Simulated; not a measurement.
# Neighbours in RbCl, shell by shell

RbCl (space group Fm3̄m, No. 225), a = 6.698 Å. The picture shows the structure after relaxing cell and atoms with PBE.

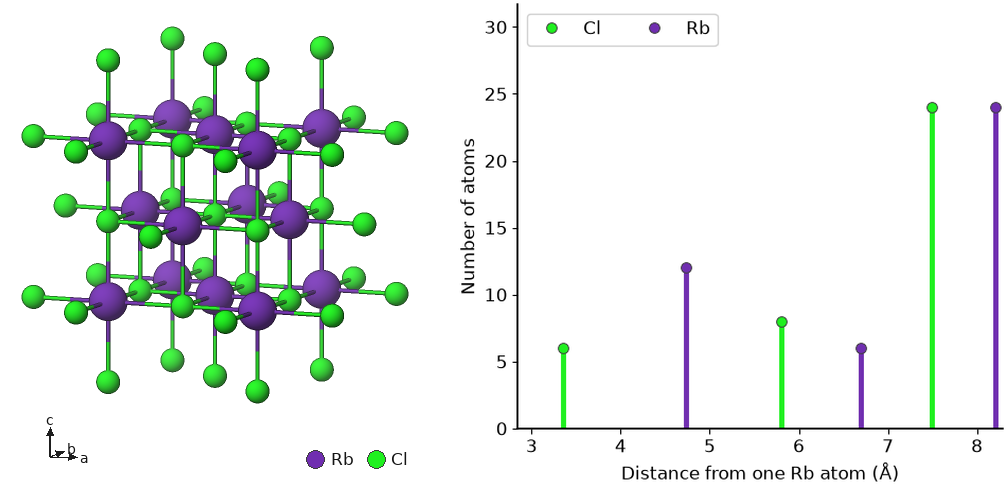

Counting outward from one Rb, the atoms come in shells: 6 Cl at 3.35 Å, 12 Rb at 4.74 Å, 8 Cl at 5.80 Å and 6 Rb at 6.70 Å. A pair distribution function has its peaks at these distances, each broadened by the atoms' motion. The nearest other Rb atoms lie 4.74 Å away, 1.41 times as far as the first shell.

| distance (Å) | element | atoms |
| --- | --- | --- |
| 3.349 | Cl | 6 |
| 4.736 | Rb | 12 |
| 5.801 | Cl | 8 |
| 6.698 | Rb | 6 |
| 7.489 | Cl | 24 |
| 8.204 | Rb | 24 |

Cost of the run (cell relaxation, PBE, RbCl, 2 atoms, k-mesh 7×7×7, cutoff 520 eV): 1.9 s of wall time on 4 threads of Arm Neoverse V1, shared host.
